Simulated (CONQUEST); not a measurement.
**Converge calculation of Bi$_{2}$S$_{2}$O**

- system: Bi$_{2}$S$_{2}$O (P1, 10 atoms in the cell)
- method: Kohn-Sham DFT of a periodic cell, PBE, PseudoDojo NC PBE, no spin polarisation (CONQUEST 1.3)

The structure derives from a Materials Project entry. It belongs to a series of runs on one base structure; here: scf_tolerance = 1e-05.

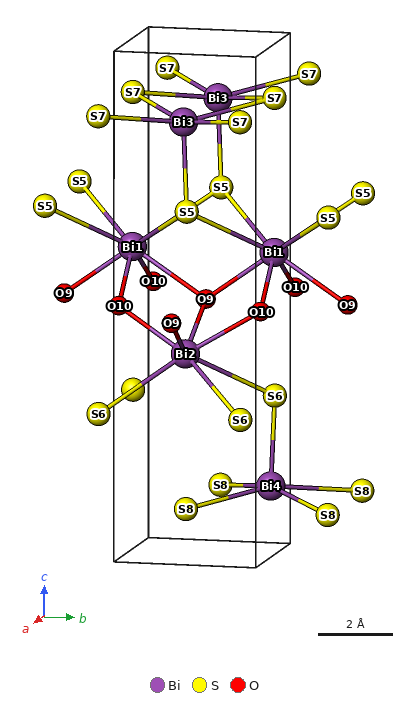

*The structure as given in the input (ball-and-stick view of the cell of the calculation, seen slightly off an axis; bonded neighbours outside the cell are drawn too; atoms are numbered from 1 in the order of the input).*

Results in brief:

- outcome: converged
- space group (tolerance 0.01 Å): P1 (1)
- electrons treated: 96
- free energy: −11031.5861 eV
- Fermi energy of the self-consistent step: −4.355 eV
- gap on the k-point mesh: 1.44 eV
- pressure: 4.82 GPa
- largest force (length of the vector): 1.505 eV/Å
- hardware: 1 thread of AMD EPYC (Zen 3), 24 GiB of memory available, shared host
- wall time: 2.8 min
- peak memory: 1.9 GiB

Remarks:

Spin–orbit coupling is left out, which matters for Bi.

The input:
```
IO.Title Bi2S2O
IO.Coordinates coords.dat
IO.FractionalAtomicCoords T
IO.Iprint 2
IO.Iprint_init 1
General.NumberOfSpecies 3
General.PseudopotentialType hamann
AtomMove.TypeOfRun static
AtomMove.FullStress T
Grid.GridCutoff 150
DM.SolutionMethod diagon
Diag.MPMesh T
Diag.GammaCentred T
Diag.MPMeshX 5
Diag.MPMeshY 5
Diag.MPMeshZ 2
Diag.kT 0.00183747
minE.SCTolerance 1e-05
SC.MaxIters 100
IO.AtomChargeOutput T
SC.KerkerPreCondition T
SC.KerkerFactor 0.3
SC.LinearMixingFactor 0.3
%block ChemicalSpeciesLabel
1 208.980 Bi
2 32.070 S
3 16.000 O
%endblock
```

Command:
```bash
OMP_NUM_THREADS=1 Conquest
```

Output:
```
Simulation cell dimensions:     7.4722 a0 x     7.4722 a0 x    26.5517 a0

      Atomic coordinates (a0)
         Atom         X         Y         Z  Species
            1    3.7176    0.0566   15.7613        1
            2    7.3786    3.7442   10.9539        1
            3    7.4104    3.6511   23.0062        1
            4    3.6695    7.3463    3.6062        1
            5    0.0386    3.8466   18.3724        2
            6    3.8031    0.1160    8.3363        2
            7    3.7759    0.0948   23.8097        2
            8    0.0546    3.8104    2.9126        2
            9    3.6878    3.9337   13.1914        3
           10    7.3711    0.2312   13.3163        3

         Monkhorst-Pack mesh:   5 x   5 x   2 gamma-centred
        This calculation includes non-local pseudopotentials,
         with a maximum core radius of      7.45031468

    Job title: Bi2S2O
    Job to be run: static calculation

    Ground state search:
      Support functions represented with PAO basis
      1:1 PAO to SF mapping
      Non-spin-polarised electrons
      Solving for the K matrix using diagonalisation
      Using Fermi-Dirac smearing

    Integration grid size:     48 x   48 x  160

    Integration grid spacing:  0.156 a0 x 0.156 a0 x 0.166 a0

    Number of species:  3
    --------------------------------------------------------
    |   #  mass (au)  Charge (e)  SF Rad (a0)  NSF  Label  |
    --------------------------------------------------------
    |   1    208.980      15.000        7.634   18  Bi     |
    |   2     32.070       6.000        6.306   13  S      |
    |   3     16.000       6.000        5.144   13  O      |
    --------------------------------------------------------
          SCF tolerance:                 0.00001000
          SCF iterations:               100

    The functional used will be GGA PBE96

           radial cut-off to be used is taken to be max PAO cut-off radius for this species:    7.450315

           greatest ang. mom. for making density from PAOs:  2

           radial cut-off to be used is taken to be max PAO cut-off radius for this species:    6.083497

           greatest ang. mom. for making density from PAOs:  2

           radial cut-off to be used is taken to be max PAO cut-off radius for this species:    4.914330

           greatest ang. mom. for making density from PAOs:  2
    Minimum blocs/proc is     5760. Maximum blocs/proc is     5760
    set_atom_dens: In set_atomic_density, electrons :      96.000000000000
 matrix_size & matrix_size_padH =          150         150

    Screened ion int: energy:    -306.175618345183 Ha

    new_SC_potl: Starting.  Tolerance:  0.10000E-04

    PulayMixSC: Starting Pulay mixing, A_up =  0.300 A_dn =  0.300
    PulayMixSC: Spin non-polarised calculation.
    PulayMixSC: with Kerker preconditioning, q0 =  0.300
          Harris-Foulkes Energy            :      -405.608840163891557 Ha
          (TS=0 as O(N) or entropic contribution is negligible)
          DFT Total Energy                 :      -404.963542414805374 Ha
          Total number of electrons        :        96.000000000001009
    PulayMixSC: Pulay iteration     1 residual:              0.33817E-02
          Harris-Foulkes Energy            :      -405.515672834935401 Ha
          (TS=0 as O(N) or entropic contribution is negligible)
          DFT Total Energy                 :      -405.171957701283873 Ha
          Total number of electrons        :        96.000029312439111
    PulayMixSC: Pulay iteration     2 residual:              0.22590E-02
          Harris-Foulkes Energy            :      -405.433902215946659 Ha
          (TS=0 as O(N) or entropic contribution is negligible)
          DFT Total Energy                 :      -405.356435988340024 Ha
          Total number of electrons        :        96.000079568663892
    PulayMixSC: Pulay iteration     3 residual:              0.11382E-02
          Harris-Foulkes Energy            :      -405.412353661515453 Ha
          (TS=0 as O(N) or entropic contribution is negligible)
          DFT Total Energy                 :      -405.376233119755057 Ha
          Total number of electrons        :        96.000103258054324
    PulayMixSC: Pulay iteration     4 residual:              0.72486E-03
          Harris-Foulkes Energy            :      -405.405542336868393 Ha
          (TS=0 as O(N) or entropic contribution is negligible)
          DFT Total Energy                 :      -405.397529208349624 Ha
          Total number of electrons        :        96.000115785011786
    PulayMixSC: Pulay iteration     5 residual:              0.29007E-03
          Harris-Foulkes Energy            :      -405.404060959868502 Ha
          (TS=0 as O(N) or entropic contribution is negligible)
          DFT Total Energy                 :      -405.400020005757767 Ha
          Total number of electrons        :        96.000098904548963
    PulayMixSC: Pulay iteration     6 residual:              0.11861E-03
          Harris-Foulkes Energy            :      -405.403811712254765 Ha
          (TS=0 as O(N) or entropic contribution is negligible)
          DFT Total Energy                 :      -405.400791400766593 Ha
          Total number of electrons        :        96.000101086203131
    PulayMixSC: Pulay iteration     7 residual:              0.94167E-04
          Harris-Foulkes Energy            :      -405.403563808408990 Ha
          (TS=0 as O(N) or entropic contribution is negligible)
          DFT Total Energy                 :      -405.401793767289746 Ha
          Total number of electrons        :        96.000108265837298
    PulayMixSC: Pulay iteration     8 residual:              0.47900E-04
          Harris-Foulkes Energy            :      -405.403537794262206 Ha
          (TS=0 as O(N) or entropic contribution is negligible)
          DFT Total Energy                 :      -405.401972494313497 Ha
          Total number of electrons        :        96.000107868556668
    PulayMixSC: Pulay iteration     9 residual:              0.43040E-04
          Harris-Foulkes Energy            :      -405.403457899334853 Ha
          (TS=0 as O(N) or entropic contribution is negligible)
          DFT Total Energy                 :      -405.402504923901802 Ha
          Total number of electrons        :        96.000104421058481
    PulayMixSC: Pulay iteration    10 residual:              0.28675E-04
          Harris-Foulkes Energy            :      -405.403387660068347 Ha
          (TS=0 as O(N) or entropic contribution is negligible)
          DFT Total Energy                 :      -405.402863505987852 Ha
          Total number of electrons        :        96.000104736329575
    PulayMixSC: Pulay iteration    11 residual:              0.19996E-04
          Harris-Foulkes Energy            :      -405.403371967573548 Ha
          (TS=0 as O(N) or entropic contribution is negligible)
          DFT Total Energy                 :      -405.402941363240302 Ha
          Total number of electrons        :        96.000105117483486
    PulayMixSC: Pulay iteration    12 residual:              0.18030E-04
          Harris-Foulkes Energy            :      -405.403335122886119 Ha
          (TS=0 as O(N) or entropic contribution is negligible)
          DFT Total Energy                 :      -405.403117014771851 Ha
          Total number of electrons        :        96.000106048612679
    PulayMixSC: Pulay iteration    13 residual:              0.12923E-04
          Harris-Foulkes Energy            :      -405.403312785931973 Ha
          (TS=0 as O(N) or entropic contribution is negligible)
          DFT Total Energy                 :      -405.403227348349219 Ha
          Total number of electrons        :        96.000105768381218
    PulayMixSC: Pulay iteration    14 residual:              0.88379E-05
    PulayMixSC: Reached SCF tolerance of  0.88379E-05 after     14 iterations
      | Number of electrons      =        96.000106
      |* band energy as 2Tr[K.H] =       -63.778819699144663 Ha
      |  screened ion-ion energy =      -306.175618345182556 Ha
      |  Ha correction           =         0.712294956487836 Ha
      |  XC correction           =       -36.161502597194584 Ha
      |* Harris-Foulkes energy   =      -405.403312785931973 Ha
      |* DFT total energy        =      -405.403227348349219 Ha
      |  estimated accuracy      =        -0.000085437582754 Ha

    force: Forces on atoms (Ha/a0)
    force:  Atom   X              Y              Z
    force:     1  -0.0019040518   0.0042956501   0.0016032853
    force:     2   0.0031481244   0.0102147481  -0.0272482912
    force:     3   0.0018520458   0.0035958346   0.0242021145
    force:     4   0.0029146513   0.0049539941  -0.0068181905
    force:     5  -0.0022493049   0.0000209272  -0.0240537977
    force:     6  -0.0030421123  -0.0005127058   0.0069480544
    force:     7  -0.0015803258  -0.0029238654   0.0011406379
    force:     8  -0.0021988179  -0.0033971561  -0.0043763826
    force:     9  -0.0016848869  -0.0040872227   0.0183382041
    force:    10   0.0046913246  -0.0123757071   0.0107930762

    force: Maximum force :        0.02724829(Ha/a0) on atom         2 in z direction
    force: Force Residual:        0.01702880 Ha/a0
    force: Total stress:         -4.97043469    -0.24020853     0.26149310 GPa
                            -0.24020853    -4.65919680     0.34288078
                             0.26149310     0.34288078    -4.82339276
    force: Average pressure:      4.81767475 GPa

    force: Finished force
    get_E_and_F: Change in energy during last step of electronic optimisation:  0.22337E-04

    BIBLIOGRAPHY: Please consider citing the following references in the conquest.bib file

    CONQUEST:         Bowler2002pt, Miyazaki2004, Nakata2020
    Basis:            Bowler2019
    DM:               Bowler:2006xr
    Pseudopotentials: Hamann2013, Bowler2019
    XC functional:    Perdew1996
```

File coords.dat:
```
    7.4721686961     0.0000000000     0.0000000000
    0.0000000000     7.4721686961     0.0000000000
    0.0000000000     0.0000000000    26.5517472985
10
  0.4975260000   0.0075690000   0.5936080000 1 T T T
  0.9874790000   0.5010840000   0.4125480000 1 T T T
  0.9917400000   0.4886300000   0.8664670000 1 T T T
  0.4910840000   0.9831490000   0.1358170000 1 T T T
  0.0051640000   0.5147930000   0.6919480000 2 T T T
  0.5089700000   0.0155270000   0.3139630000 2 T T T
  0.5053230000   0.0126850000   0.8967290000 2 T T T
  0.0073080000   0.5099490000   0.1096940000 2 T T T
  0.4935420000   0.5264470000   0.4968190000 3 T T T
  0.9864740000   0.0309430000   0.5015210000 3 T T T
```

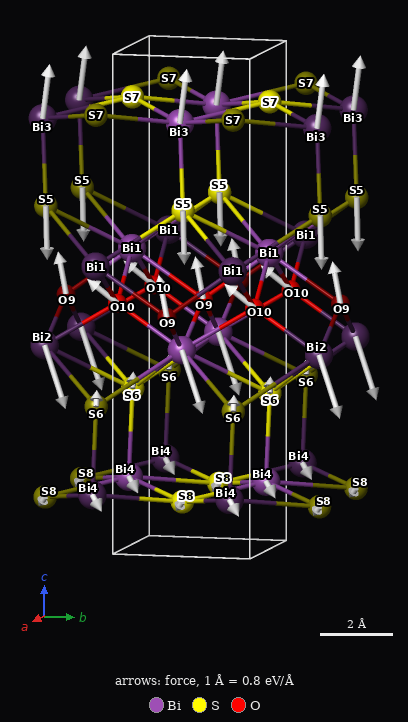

*Forces on the atoms as white arrows (ball-and-stick view of the cell of the calculation, seen slightly off an axis; neighbours outside the cell are drawn fainter; atoms are numbered from 1 in the order of the input).*

The largest act on Bi2 (1.51 eV/Å); Bi3 (1.26 eV/Å); S5 (1.24 eV/Å); O9 (0.97 eV/Å), among others. The geometry is not a stationary point of this energy.

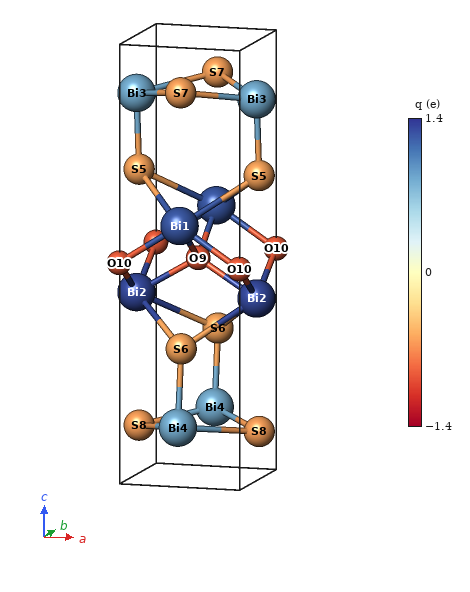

*Mulliken charges, as the colour of each atom (ball-and-stick view of the cell of the calculation, seen slightly off an axis; atoms are numbered from 1 in the order of the input).*

By element: Bi +0.81 to +1.30, S −0.61 to −0.57 and O −0.90 e.
